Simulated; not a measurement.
Run report: SbPd (charge +0.1), single-point calculation

- system: SbPd (4 atoms in the cell, total charge +0.1)
- method: DFT PBE, scalar-relativistic, plane waves, PAW, no spin polarisation

The structure derives from an entry of the Crystallography Open Database. Figures and captions count atoms from 1; the log counts them from 0 in places.

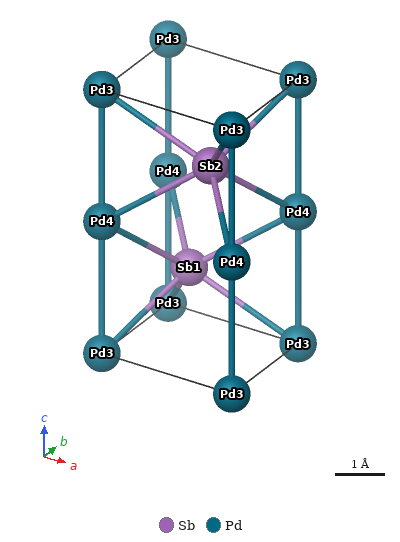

**Figure 1.** The structure (ball-and-stick view of the cell of the calculation, seen slightly off an axis; atoms are numbered from 1 in the order of the input). Near neighbours in the crystal (not all of them lie inside the picture): Sb has 6 Pd at 2.74 Å; Pd has 2 Pd at 2.80 Å and 6 Sb at 2.74 Å.

**Key numbers**

- outcome: converged
- space group (tolerance 0.01 Å): P6₃/mmc (194)
- electrons treated: 65.900
- free energy: −26917.8554 eV
- Fermi energy: 15.374 eV
- gap on the k-point mesh: none (metallic)
- pressure: 5.62 GPa
- largest force (length of the vector): under 0.001 eV/Å
- hardware: 1 thread of Arm Neoverse N1, 98 GiB of memory available, shared host
- wall time: 52 s
- peak memory: 0.42 GiB

**Input file**
```yaml
crystal:
  lattice:
    - [4.0753, 0.0, 0.0]
    - [-2.03765, 3.529313328, 0.0]
    - [0.0, 0.0, 5.591]
  atoms:
    - { symbol: Sb, position: [0.3333333333, 0.6666666667, 0.25] }
    - { symbol: Sb, position: [0.6666666667, 0.3333333333, 0.75] }
    - { symbol: Pd, position: [0.0, 0.0, 0.0] }
    - { symbol: Pd, position: [0.0, 0.0, 0.5] }
total_charge: 0.1
basis:
  ecutwfc: 500
  fft_grid_basis: typed
kpoints:
  mp_grid: { grid: [9, 9, 6] }
hamiltonian:
  xc: pbe
  pseudopotentials: { kind: paw }
scf:
  occupations: { method: gaussian, width: 0.05 }
output:
  forces: true
  stress: true
  eigenvalues: true
  bader: true
  write_density: true
  volumetric_format: npy
```

Launched with:
```bash
dft run input.yaml --threads 1 --pin off --max-ram 2560MiB --backend cpu --events-out ev --progress --plain --runs-dir out
```

**Log**
```
Engine: dft, aarch64-unknown-linux-gnu
Pseudopotentials: kind: paw
Pseudopotential: Sb, paw, valence charge 15, recommended cutoff 420 eV (normal), Sb.paw
Pseudopotential: Pd, paw, valence charge 18, recommended cutoff 420 eV (normal), Pd.paw
Functional definition: PBE
  parameter kappa = 0.804
  parameter beta = 0.06672455060314922
  exchange = pbe_x(kappa = kappa, mu = beta*pi^2/3)
  correlation = pbe_c(beta = beta)
Crystal: 4 atoms, lattice volume = 80.415 Å³
Basis set: ecut = 500 eV, 2079 PW (Γ), exchange–correlation on 60×60×90 points (8 copies of the dense FFT grid, shifted against one another)
Bands: 40, of which v1, the nominal top of the filled ones, is band 33 counted from 1 (32 counted from 0)
Symmetry: 24 space group operations
Space group: P63/mmc (ITA 194), of the structure as read, at distance tolerance 4.3e-5 Å
k-points: 48 of 486
Non-local potential: Sb, projectors of the file, l = 0: 2, l = 1: 2, l = 2: 2, l = 3: 2
Non-local potential: Pd, projectors of the file, l = 0: 2, l = 1: 2, l = 2: 2, l = 3: 1
PAW form: soft (Blöchl's): semilocal exchange-correlation on the pseudo side does not see the compensation charge
PAW one-centre angular grid: Sb, 590 points (default); XC on 64 Gauss nodes
PAW one-centre angular grid: Pd, 590 points (default); XC on 64 Gauss nodes
Initial density: superposition of atomic densities (neutral atoms scaled as one to the charged cell's electrons: chi_scale 0, normalization atom), corrected by the library's trained network
Initial wavefunctions: pseudopotential atomic-orbital guess
Functional: x = pbe(κ = 0.804, μ = 0.2195149727645171), c = pbe(β = 0.06672455060314922)
SCF iter   1: F=—  HF=-26917.873729 eV  |F-HF|=—  |Δ(HF+E_count)|=         —  Δρ=9.72e-3  dr2=8.72e-2  ethr=1.77e-3  ⟨swp⟩=6.7  Hψ=7924  notcnv=0  defer=5
preconditioner: auto → LDOS  [insulator: Δε(μ)=0.059 eV  Ē_g=18.681 eV  σ=0.050 eV  W_gap=0.60  n_scr=22 (ndim 8)  ℏωp=29.3 eV  f_vac=0.012  D(μ)=2.11/eV (n_scr^D=20)  ε∞_Penn≈3.5  β→1.0]
SCF iter   2: F=—  HF=-26917.867073 eV  |F-HF|=—  |Δ(HF+E_count)|=   6.66e-3  Δρ=7.76e-3  dr2=4.00e-2  ethr=1.32e-4  ⟨swp⟩=2.4  Hψ=3949  notcnv=0  defer=112
SCF iter   3: F=—  HF=-26917.855558 eV  |F-HF|=—  |Δ(HF+E_count)|=   1.15e-2  Δρ=9.89e-4  dr2=1.03e-3  ethr=6.07e-5  ⟨swp⟩=2.0  Hψ=3513  notcnv=0  defer=112
SCF iter   4: F=—  HF=-26917.855403 eV  |F-HF|=—  |Δ(HF+E_count)|=   1.55e-4  Δρ=1.28e-4  dr2=8.44e-6  ethr=1.56e-6  ⟨swp⟩=2.0  Hψ=2326  notcnv=0  defer=112
SCF iter   5: F=—  HF=-26917.855401 eV  |F-HF|=—  |Δ(HF+E_count)|=   1.75e-6  Δρ=2.99e-5  dr2=5.82e-7  ethr=1.28e-8  ⟨swp⟩=2.0  Hψ=3365  notcnv=0  defer=112
SCF iter   6: F=-26917.855401 eV  HF=-26917.855401 eV  |F-HF|=1.35e-8  |Δ(HF+E_count)|=   1.38e-8  Δρ=4.52e-6  dr2=5.87e-9  ethr=1.52e-10  ⟨swp⟩=9.6  Hψ=8974  notcnv=0
SCF 1 converged in 6 iterations: F = -26917.855401 eV  dr2 = 5.87e-9
  greatest PAW one-centre occupation: 0.999 electrons in one spin orbital (limit 2), on the Pd atom at site 3 (counted from 0), in its partial waves of l = 0
SCF converged after 6 iterations
Free energy (F): -26917.855401 eV
Harris-Foulkes:  -26917.855401 eV  (|F-HF|=1.35e-8)
Internal energy: -26917.852419 eV  (E = F + TS)
E sigma→0 (E₀):  -26917.853910 eV
Entropy (-TS):   -0.002982 eV (-0.745 meV/atom)
Fermi energy:    15.373558 eV
--- Per-component energies (eV) ---
  E_band       = -647.596162
  E_kinetic    = 1446.477496
  E_local      = -7292.565452  (includes V_loc(G=0)·N_el)
  E_nonlocal   = 1160.248215
  E_hartree    = 3155.455536
  E_xc         = -616.073449
  E_vxc        = -618.488981  (∫ρ·V_xc dr)
  E_paw        = -16654.853606  (= ΣΔE_a)
  E_vpaw       = -1654.178765  (= ΣTr[D̂ρ^β])
  E_aug_tail   = 0.000215  (compensation charges beyond the density's cutoff)
  E_ewald      = -8116.541374
  E_smearing   = -0.002982  (= −TS)
  E_closure    = 0.000000  (closes the sum)
  E_deformation_potential = 1.997109  (in the stress; not in F)
  Σ components = -26917.855401   (vs F -26917.855401, Δ=0.00e0)
--- Forces (eV/Å), atoms counted from 1 ---
  atom   1  Sb     0.00000000    -0.00000000     0.00000000
  atom   2  Sb     0.00000000     0.00000000     0.00000000
  atom   3  Pd    -0.00000000    -0.00000000     0.00000000
  atom   4  Pd    -0.00000000    -0.00000000     0.00000000
  max |Σ_I F_I| component: 9.25e-18 eV/Å
--- Stress (GPa, compression-positive) ---
        5.560147      -0.000000       0.000000
       -0.000000       5.560147       0.000000
        0.000000       0.000000       5.739275
  P = ⅓ Tr σ = 5.6199 GPa (56.199 kbar)
--- Band table (eV; the first three rows and the last of 48) ---
  k-point 0: bands = ["-69.5352", "-69.5202", "-35.3575", "-35.2969", "-35.2969", "-35.2786", "-35.2786", "-35.1692", "-13.8992", "-13.8992", "-13.8785", "-13.8757", "-13.8757", "-13.8757", "-13.8708", "-13.8708", "-13.8657", "-13.8657", "3.2886", "6.6624", "9.2564", "10.1516", "10.1516", "10.6194", "11.4976", "11.4976", "12.0028", "12.0028", "13.0274", "13.0274", "15.2917", "16.0290", "16.0290", "18.0998", "18.6075", "18.6112", "18.6112", "21.0213", "21.4525", "21.4525"]
  k-point 1: bands = ["-69.5342", "-69.5212", "-35.3450", "-35.2957", "-35.2957", "-35.2798", "-35.2798", "-35.1819", "-13.8974", "-13.8974", "-13.8782", "-13.8768", "-13.8768", "-13.8758", "-13.8706", "-13.8706", "-13.8666", "-13.8666", "3.4190", "6.1445", "9.8572", "10.2487", "10.2487", "10.7487", "11.5685", "11.5685", "11.8500", "11.8500", "12.8321", "12.8321", "15.0233", "16.3469", "16.3469", "17.3894", "18.5316", "18.5316", "18.9351", "21.4664", "21.4771", "21.4771"]
  k-point 2: bands = ["-69.5315", "-69.5240", "-35.3108", "-35.2924", "-35.2924", "-35.2832", "-35.2832", "-35.2166", "-13.8927", "-13.8927", "-13.8805", "-13.8805", "-13.8777", "-13.8763", "-13.8702", "-13.8702", "-13.8681", "-13.8681", "3.8046", "5.2455", "10.5293", "10.5293", "10.8552", "11.0718", "11.4477", "11.4477", "11.7713", "11.7713", "12.4514", "12.4514", "14.6268", "16.0641", "17.0414", "17.0414", "18.2621", "18.2621", "19.7460", "21.6088", "21.6088", "21.8332"]
  k-point 47: bands = ["-69.5277", "-69.5277", "-35.2898", "-35.2898", "-35.2892", "-35.2892", "-35.2635", "-35.2635", "-13.8909", "-13.8909", "-13.8843", "-13.8843", "-13.8687", "-13.8687", "-13.8674", "-13.8674", "-13.8641", "-13.8641", "5.7345", "5.7345", "10.0081", "10.0081", "10.8830", "10.8830", "11.1821", "11.1821", "12.1821", "12.1821", "12.2422", "12.2422", "13.1978", "13.1978", "13.6362", "13.6362", "19.2603", "19.2603", "21.9039", "21.9039", "22.5952", "22.5952"]
--- Bader charges: 4 sites ---
  site symbol  charge [e]  shift [e]
     0     Sb      0.4877     0.0001
     1     Sb      0.4877     0.0001
     2     Pd     -0.4377     0.0001
     3     Pd     -0.4377     0.0001
  estimated error of the sums over rays = 4.2e-4 e
```

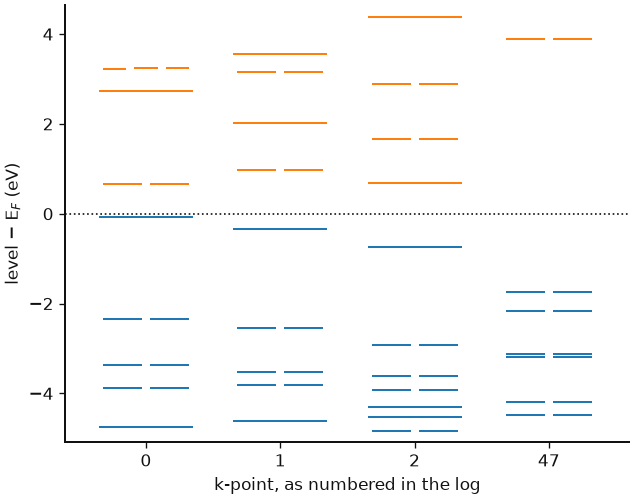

**Figure 2.** Kohn–Sham levels near the Fermi level (dotted) at the few k-points that the log prints; levels within 0.02 eV of each other stand side by side. The system is metallic on the full mesh.
